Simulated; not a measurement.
# How Pt reflects light

Pt, cubic, space group Fm3̄m (No. 225), a = 3.922 Å. The response was computed with PBEsol and spin–orbit coupling, for independent particles, on a mesh of 20 × 20 × 20 k-points with the bands interpolated in between. The carriers enter as a Drude term with a damping of 0.05 eV, which is set by hand.

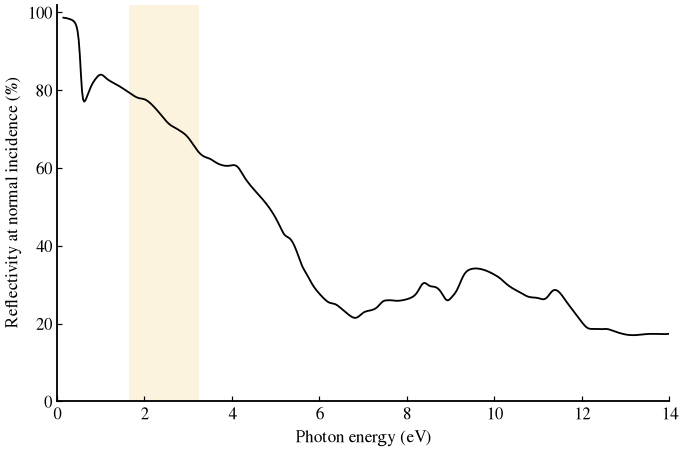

At 0.5 eV the metal reflects 93 % of the light. Within the visible range (shaded) the value runs between 64 and 79 %. Reflectivity falls under one half at 4.8 eV. The carriers alone would have a plasma energy of 7.6 eV; transitions between bands shape the curve as well.

Local fields are left out.

Measured cost: 69 s on 4 threads of Intel Xeon 6975P-C (Granite Rapids), shared host (SCF, optical response and bands, PBEsol, spin-orbit, Pt, 1 atom, k-mesh 13×13×13, cutoff 420 eV, dense mesh 20×20×20).
